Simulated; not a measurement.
# VTeO4: checking a spin model with pencil and paper

Given the computed couplings of VTeO4, work out by hand what they imply, and check the program's own numbers.

Program: an electronic-structure code. Level of theory: PBEsol with U = 3.2 eV on V d; plane-wave spin-polarised DFT, collinear, default PAW files, exchange couplings from one run's states. Results are calculated unless marked as measured.

In doubt: couplings from runs with rigid moments are approximate, which bears on exchange couplings and what follows from them.

### 1. Set-up

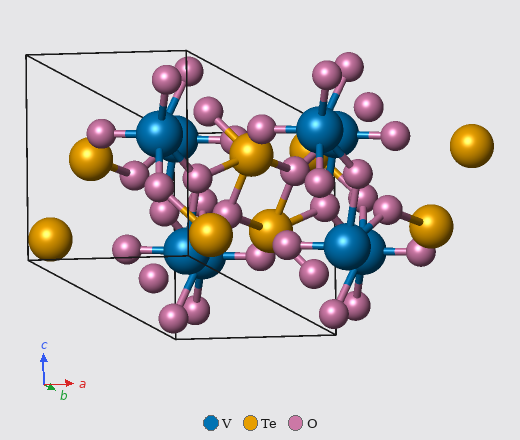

The cell as given, slightly off an axis (vanadium blue, tellurium orange, oxygen pink). 2×1×1 cells are drawn. Bonds to atoms that aren't drawn are left out.

### 2. What the run gave

File input.yaml:

```yaml
crystal:
  lattice:
    - [4.379, 0.0, 0.0]
    - [0.0, 13.502, 0.0]
    - [-0.1634625313, 0.0, 5.4435462707]
  atoms:
    - { symbol: V, position: [0.68, 0.1604, 0.661], spin: 0.7 }
    - { symbol: V, position: [0.32, 0.6604, 0.839], spin: 0.7 }
    - { symbol: V, position: [0.32, 0.8396, 0.339], spin: 0.7 }
    - { symbol: V, position: [0.68, 0.3396, 0.161], spin: 0.7 }
    - { symbol: Te, position: [0.0411, 0.3909, 0.6428] }
    - { symbol: Te, position: [0.9589, 0.8909, 0.8572] }
    - { symbol: Te, position: [0.9589, 0.6091, 0.3572] }
    - { symbol: Te, position: [0.0411, 0.1091, 0.1428] }
    - { symbol: O, position: [0.808, 0.223, 0.988] }
    - { symbol: O, position: [0.192, 0.723, 0.512] }
    - { symbol: O, position: [0.192, 0.777, 0.012] }
    - { symbol: O, position: [0.808, 0.277, 0.488] }
    - { symbol: O, position: [0.749, 0.08, 0.37] }
    - { symbol: O, position: [0.251, 0.58, 0.13] }
    - { symbol: O, position: [0.251, 0.92, 0.63] }
    - { symbol: O, position: [0.749, 0.42, 0.87] }
    - { symbol: O, position: [0.832, 0.048, 0.88] }
    - { symbol: O, position: [0.168, 0.548, 0.62] }
    - { symbol: O, position: [0.168, 0.952, 0.12] }
    - { symbol: O, position: [0.832, 0.452, 0.38] }
    - { symbol: O, position: [0.313, 0.167, 0.674] }
    - { symbol: O, position: [0.687, 0.667, 0.826] }
    - { symbol: O, position: [0.687, 0.833, 0.326] }
    - { symbol: O, position: [0.313, 0.333, 0.174] }
magnetization:
  spin_polarized: true
kpoints:
  mp_grid: { grid: [6, 2, 4] }
  band_path:
    path:
      - [0.0, 0.0, 0.0]
      - [0.5, 0.0, 0.0]
      - [0.5, 0.5, 0.0]
      - [0.0, 0.0, 0.0]
      - [0.0, 0.0, 0.5]
      - [0.5, 0.5, 0.5]
      - [0.0, 0.5, 0.0]
    npoints: 11
hamiltonian:
  xc: pbesol
  hubbard:
    sites: [{ species: V, l: d, u_eff: 3.2, starting_ns: occupation_matrices }]
    projectors: ortho-atomic
scf:
  occupations: { method: fermi_dirac, width: 0.1 }
  lower_state_search: "off"
output:
  write_bands: true
  eigenstates:
    nscf_kmesh: { grid: [6, 2, 6] }
    top_band: c159
    exchange_couplings: { magnetic: [{ species: V }] }
checkpoint:
  read: ground.run
```

Run with:

```sh
$ dft run input.yaml --threads 32 --pin off --max-ram 92160MiB --backend cuda --events-out ev --progress --plain --runs-dir out --max-vram 78GiB
```

Numbers of over 12 decimals in the logs are rounded to 6 here.

Log:

```text
Warning: checkpoint.read: this deck types DFT+U occupations (hamiltonian.hubbard.sites[].starting_ns) that are not shown to be those of the saved run. The run lays them and its moments on the saved charge alone, without the saved matrices and orbitals. Where it can, it adopts starting moments for atoms that the deck gives none. It can end on another state than the saved one. A deck that types no starting_ns takes the saved state as far as its other differences allow
[...]
k-point 27 ↓: bands = ["-55.8226", "-55.8226", "-55.8226", "-55.8226", "-30.7232", "-30.7232", "-30.7232", "-30.7232", "-29.9522", "-29.9522", "-29.9396", "-29.9396", "-29.9377", "-29.9377", "-29.9122", "-29.9122", "-29.8533", "-29.8533", "-29.8506", "-29.8506", "-29.7897", "-29.7897", "-29.7893", "-29.7893", "-29.7156", "-29.7156", "-29.7150", "-29.7150", "-29.4447", "-29.4447", "-29.4444", "-29.4444", "-29.3513", [...]
Occupation matrices written to <dir>
[key lines of the parts left out:]
SCF converged after 14 iterations
```

The job ended after 42 s (1 × NVIDIA GB200 with 32 threads of Arm Neoverse V2, shared host; peak memory 5.6 GiB; 5.2 min of CPU time).

This run about the ferromagnetic state, at constrained moments, gave the couplings below. The convention is E = −Σ J_ij e_i·e_j over ordered pairs of unit vectors, so every pair counts twice and J > 0 favours parallel moments. The V atoms that carry the moments see the same couplings, so one of them stands for all; s is +1 for neighbours whose moment is parallel in this state and −1 for opposed ones.

```csv
distance (Å),neighbours z,s,J (meV)
3.64,2,+1,1.3
4.38,2,+1,0.0349
4.91,1,+1,0.0206
5.45,2,+1,-0.258
5.48,1,+1,-0.0692
5.63,2,+1,0.0505
5.76,2,+1,0.0522
5.94,1,+1,0.00751
6.30,1,+1,0.116
6.88,2,+1,0.022
```

Shells beyond 6.88 Å are left out: from this cut on the running sum stays, over the next shells, within 2.5 % of the sum out to 9.9 Å, so closeness to the program's value is partly built in; the exercise shows the formula.

### 3. The molecular field

In mean field each spin sees h = 2 J₀ m along its own direction, with J₀ = Σ z s J (the 2 comes from counting each pair twice). For classical unit spins m = coth x − 1/x with x = h/k_BT, which is x/3 for small x, so order sets in at k_BT = 2 J₀/3.

| distance (Å) | z × s × J | term (meV) | running J₀ (meV) | 2 J₀/3k_B (K) |
| --- | --- | --- | --- | --- |
| 3.64 | 2 × (+1) × (1.3) | 2.6 | 2.6 | 20.1 |
| 4.38 | 2 × (+1) × (0.0349) | 0.0698 | 2.67 | 20.7 |
| 4.91 | 1 × (+1) × (0.0206) | 0.0206 | 2.69 | 20.8 |
| 5.45 | 2 × (+1) × (-0.258) | -0.516 | 2.17 | 16.8 |
| 5.48 | 1 × (+1) × (-0.0692) | -0.0692 | 2.11 | 16.3 |
| 5.63 | 2 × (+1) × (0.0505) | 0.101 | 2.21 | 17.1 |
| 5.76 | 2 × (+1) × (0.0522) | 0.104 | 2.31 | 17.9 |
| 5.94 | 1 × (+1) × (0.00751) | 0.00751 | 2.32 | 17.9 |
| 6.30 | 1 × (+1) × (0.116) | 0.116 | 2.43 | 18.8 |
| 6.88 | 2 × (+1) × (0.022) | 0.044 | 2.48 | 19.2 |

With k_B = 0.08617 meV/K: T = 2 × 2.478 / (3 × 0.08617) = 19.2 K. The program, summing all shells, gives 19.5 K.

### 4. A check against total energies

The energy of a collinear order is −Σ z s J a spin, with the signs s of that order. Summed by program over every pair out to 9.9 Å, against the free energies of self-consistent runs at a smearing of 0.1 eV (meV a magnetic atom, above «ferro ++++»; q in fractions of the reciprocal vectors of the smallest cell):

| typed order | from the couplings | self-consistent | largest moment (μB) |
| --- | --- | --- | --- |
| antiferro +−−+ | 0.161 | 0.131 | 0.70 |
| ferri +++− | 2.89 | 2.62 | 0.70 |
| antiferro +−+− | 5.61 | 5.10 | 0.69 |
| antiferro ++−− | 5.78 | 5.23 | 0.69 |

### 5. Outcome

```yaml
j0_from_the_table: 2.48 meV
mean_field_temperature_by_hand: 19.2 K
mean_field_temperature_of_the_program: 19.5 K
```

**Reading.** The table gives J₀ = 2.48 meV and a mean-field temperature of 19.2 K, 1.9 % from the program's value. Summed by distance, the neighbours at 3.64 Å support the order most, with 2.6 meV. The negative terms, 2 of 10, work against the order and lower J₀ by 0.585 meV together. The couplings miss the energies of the other orders by up to 22 %; leaving out the last 1 Å of pairs moves the sums by up to 0.0130 meV. Fluctuations lower the estimate: 6.31 K by Tyablikov, against 19.5 K in mean field. The measured 4.65 K (Neel temperature, three-dimensional ordering; “Specific features of electron spin resonance in quasi-1D magnet beta-TeVO4” (2013, arxiv:1311.5754)) is not set against the computed temperatures: the state computed is of another kind than the measured one, or its couplings lead away from it.

To bear in mind: In sibling runs with other settings (the kind of rotation, the Hubbard U, the functional and Hund's J; 7 of 7 at rigid moments) the mean-field temperature, where this order stays the lowest by its couplings, runs from 15.3 to 16.9 K; it is not, or not firmly, in 5 (U = 0, LDA with U = 3.2 eV on V d, U = 1.92 eV on V d and r²SCAN with U = 1.6 eV on V d, among others). This exercise is set only for crystals whose listed pairs give the program's mean-field value within 4 %, so that agreement is no test of the method. Temperatures are for classical spins of fixed length. The cell is a database entry; whether it is the phase that this substance takes at low temperature was not checked, so the results belong to this structure alone. The program's own search for lower states was off in the run that this rests on.

[Logs and program files are shortened in this print: banners, set-up blocks, solver, clock and traceback lines can be left out without a mark of their own.]

[Logs are printed without paths, hosts, clocks, repeated set-up lines and the standing remarks that a program may print on its own settings, such as how far it seeks lower states.]

[Hosts, paths, dates, database ids (printed as entryN), source tags and the programs' standing remarks are cut or masked in the printed files.]

[Where a cell is said to come from a database of computed structures, the database is the Materials Project.]
